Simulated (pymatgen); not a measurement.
# Diffraction lines of NaErS₂

NaErS₂ is trigonal, space group R3̄m (No. 166). This is a computed pattern, not a measured one: kinematic neutron intensities for neutrons of 1.1545 Å from 2° to 65°, with B factors of 1.1 to 2.0 Å², nuclear scattering alone. Lines under 1 % of the strongest are left out.

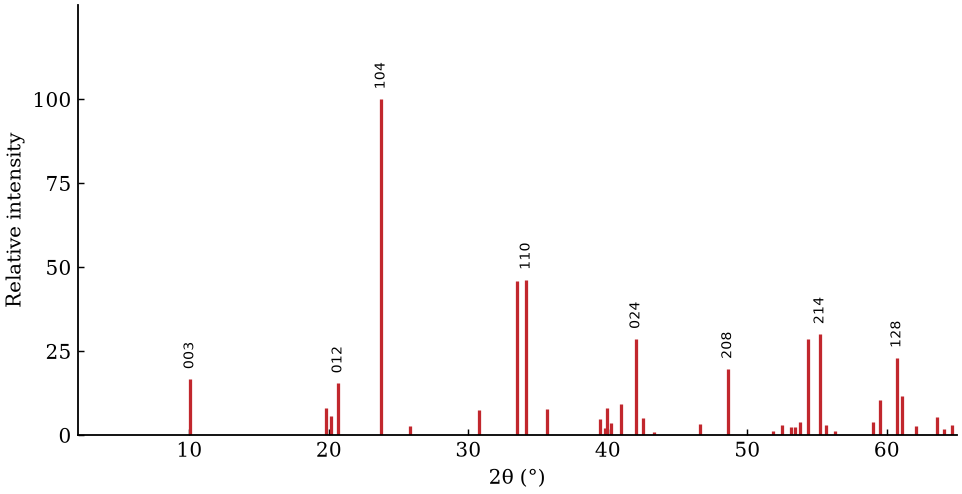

**(110) stands at 34.14° and (003) at 10.04°. What are a and c of this trigonal cell?** (110) gives a = d√(4(h² + hk + k²)/3) = 1.967 × 2.000 = 3.93 Å; (003) gives c = 3d = 3 × 6.600 = 19.80 Å.

**Which spacing of lattice planes gives the strongest line?** d = λ / (2 sin θ) = 1.1545 / (2 × sin 11.870°) = 2.806 Å; the planes are (104).

**Where would the line at 55.20° stand with neutrons of 1.54 Å?** The spacing stays at 1.246 Å, so sin θ = 1.54 / (2 × 1.246) = 0.6180 and 2θ = 76.3°.

The run (pymatgen, neutron powder pattern, NaErS2) took 1.4 s on 1 thread of Arm Neoverse V1, shared host.
